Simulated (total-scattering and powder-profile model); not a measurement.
# MgFe₂O₄: G(r) from the crystal structure

Magnesioferrite (MgFe₂O₄), cubic, space group Fd3̄m (No. 227), with a = 8.360 Å. G(r) = 4πr(ρ(r) − ρ₀) was simulated for X-rays from the atoms' positions and thermal motion, cut at Q = 25 Å⁻¹ as a measurement would be.

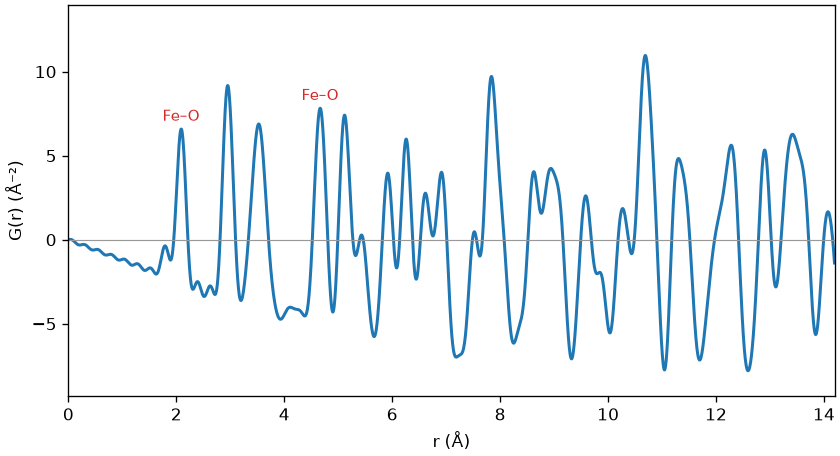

Mg–O pairs make the first peak, at 1.79 Å. In the structure Mg has four O neighbours at 1.81 Å. Fe–O pairs at 2.09 Å lie under the same peak or beside it. Next come Fe–Fe pairs at 2.96 Å and O–O pairs at 2.96 Å. With X-rays a pair counts by the product of its electrons: Fe–Fe weighs 11 times as much as O–O. Below the first distance there are no pairs, so G(r) falls along −4πρ₀r, here with ρ₀ = 0.096 atoms/Å³; the ripples on that line and between the peaks come from the cut at Q = 25 Å⁻¹.
